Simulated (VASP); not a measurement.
# Structure of CdS

Hawleyite (CdS) in the cubic space group F4̄3m; a = 5.834 Å. This is the relaxed structure, by PBEsol in VASP.

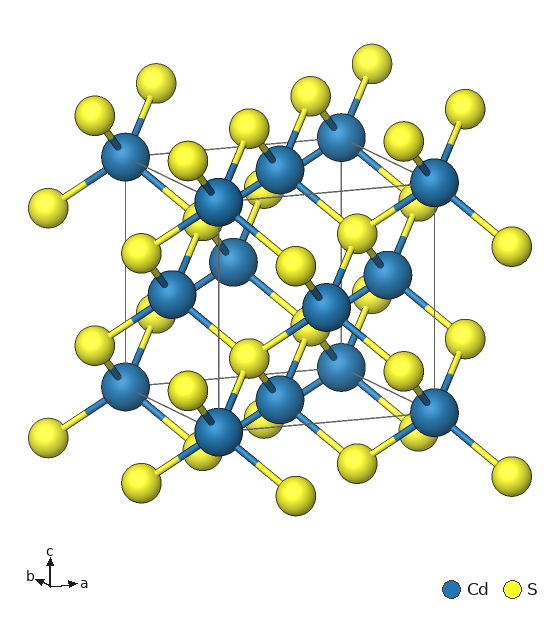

Thin lines mark the conventional cell. Atoms beyond the cell are drawn where they complete the neighbours of those inside.

Each Cd has four S neighbours, 2.53 Å away, at the corners of a regular tetrahedron. The CdS₄ tetrahedra share corners with one another. Each S is bound to four Cd. The bonds link all atoms into one three-dimensional net.

With 4 formula units in a cell of 198.6 Å³ the density is 4.83 g/cm³.

Run time: 9.4 s on 4 MPI ranks of AMD EPYC 7R43 (Zen 3), shared host (VASP, cell relaxation, PBEsol, CdS, 2 atoms, k-mesh 6×6×6, cutoff 450 eV).
